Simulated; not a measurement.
# YPd₃ in the zone of its parent lattice

YPd₃ (space group Pm3̄m, No. 221); a = 4.068 Å. Its primitive cell is four times as large as that of a simpler lattice with one atom a cell, if the elements that take turns on its sites are counted as one. Left: every level that holds over 1.5 % of a small-cell state at that k, drawn alike. Right: the same levels with an area in proportion to that share. Taken from an LDA calculation by the program (a plane-wave cutoff of 420 eV and 8 × 8 × 8 k-points). Zero is the Fermi level. Labels are those of the small cell's zone, taken as ideal.

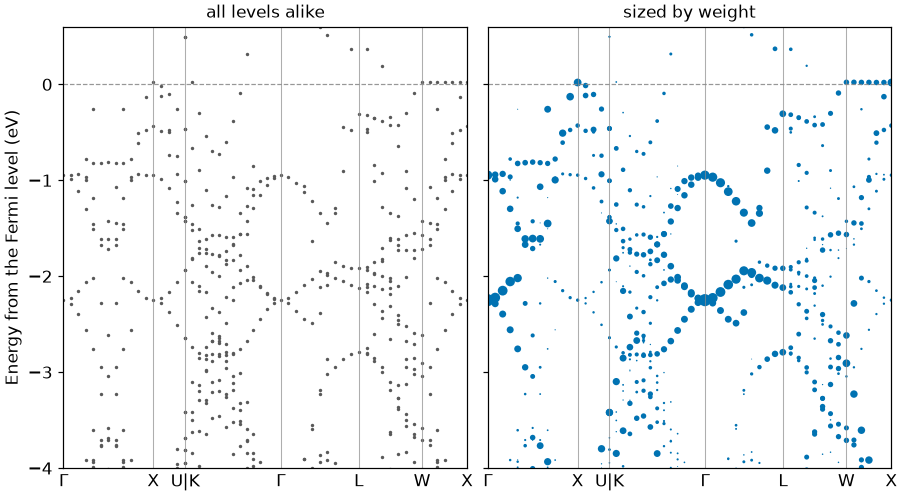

Levels that hold at least 0.8 of a state, those at one energy counted together, carry 31 % of the filled weight down to −4.0 eV, fragments under one half 40 %. Parts of the simple lattice's bands survive, others are split by the order. Deeper bands aren't counted, and may be mixed less or more.

At this cell the functional itself gives a pressure of −6 GPa. Spin–orbit coupling is left out.

Measured cost: 4.1 s on 4 threads of Intel Xeon Platinum 8488C (Sapphire Rapids), shared host (SCF, states at listed k-points, bands and DOS, LDA, YPd3, 4 atoms, k-mesh 8×8×8, cutoff 420 eV, dense mesh 12×12×12).
